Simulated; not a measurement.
Consider LiMnO2 (C2/m).

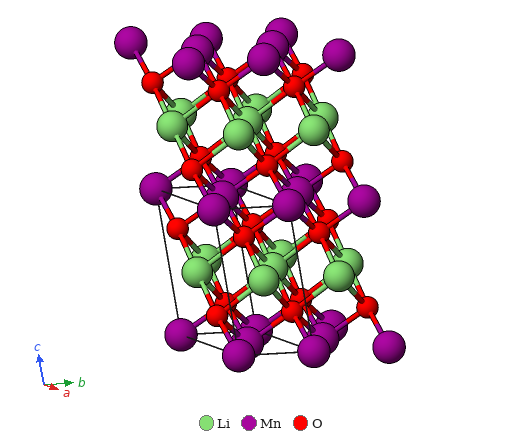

The structure (lithium green, manganese purple, oxygen red). 1×2×2 conventional cells are drawn. Some periodic images of atoms are drawn too.

```
Li Mn O
1.0
     1.95366   -0.03322   -2.35719
    -0.03322    1.95366   -2.35719
     2.10909    2.10909    4.45079
Li Mn O
1 1 2
Direct
  0.50000 0.50000 0.50000
  0.00000 0.00000 0.00000
  0.72637 0.72637 0.23377
  0.27363 0.27363 0.76623
```

The cell and positions are those that the Materials Project relaxed with its own functionals (PBE, PBE+U or r2SCAN), kept fixed. The program's search for lower electronic states was switched off, so nothing shows that the state found is the lowest. PAW set soft_2, made with PBE.

A constrained-RPA run (non-magnetic LDA; Mn t2g, bands v2 to c1, 8×8×4 mesh, medium accuracy) builds 3 functions on bands 1.6 eV wide, with 4.0 electrons in the window. The bare on-site interaction is 17.2 eV and the bare J 0.59 eV.

Question: Estimate U, U′ and J.

On the Mn t2g shell, U = 1.80 eV (11 % of the bare value), U′ = 0.99 eV, J = 0.38 eV.

The parent state is non-magnetic and the interaction static (zero frequency); U depends on the window and the orbitals, so it belongs to this model alone. A model of the t2g bands alone assumes low spin; where the ion is high-spin, as for many Cr, Mn, Fe and Co compounds, the eg bands are needed too.

Measured cost: 6.9 min on 8 threads of Arm Neoverse V2, shared host (SCF and constrained RPA, LDA, LiMnO2, 4 atoms, k-mesh 8×8×8, cutoff 420 eV, screening k-mesh 8×8×4).

[Paths, hosts, dates, memory and timing lines, banners, echoed tables and standing remarks are left out of the program output.]

[Logs are printed without paths, hosts, clocks, repeated set-up lines and the standing remarks that a program may print on its own settings, such as how far it seeks lower states.]

[Runs of the session that timed out or met a known fault of the program may be left out.]

[Hosts, paths, dates, database ids (printed as entryN), source tags and the programs' standing remarks are cut or masked in the printed files.]
